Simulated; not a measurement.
# Bands of Pt along high-symmetry lines

A slab with the composition Pt, 14.0 Å thick, a = 2.773 Å and b = 3.922 Å in the plane at 135.0°. The plot shows bands calculated with the PBE functional and spin–orbit coupling (a plane-wave cutoff of 420 eV and 18 × 18 × 1 k-points). Zero is the Fermi level.

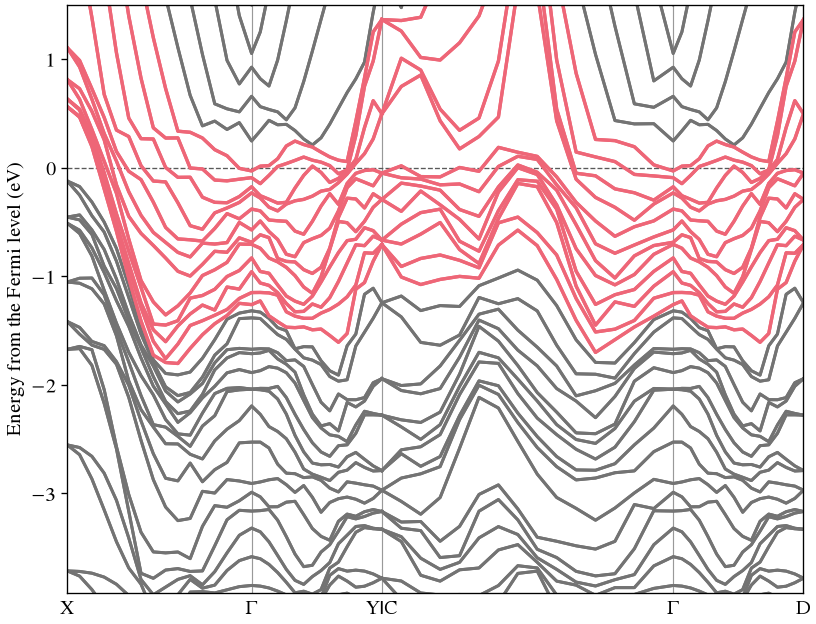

There is no gap: 12 bands pass through the Fermi level on the path, each holding both spins. The lowest of them runs from −1.80 eV between Γ and X (about 40 % of the way from Γ) to 0.56 eV at X. Another, higher up, runs from −1.76 eV between Γ and X (about 47 % of the way from Γ) to 0.56 eV at X.

Cost of the run (SCF and bands, PBE, spin-orbit, Pt, 8 atoms, k-mesh 18×18×1, cutoff 420 eV): 9.4 min of wall time on 4 threads of Arm Neoverse V1, shared host.
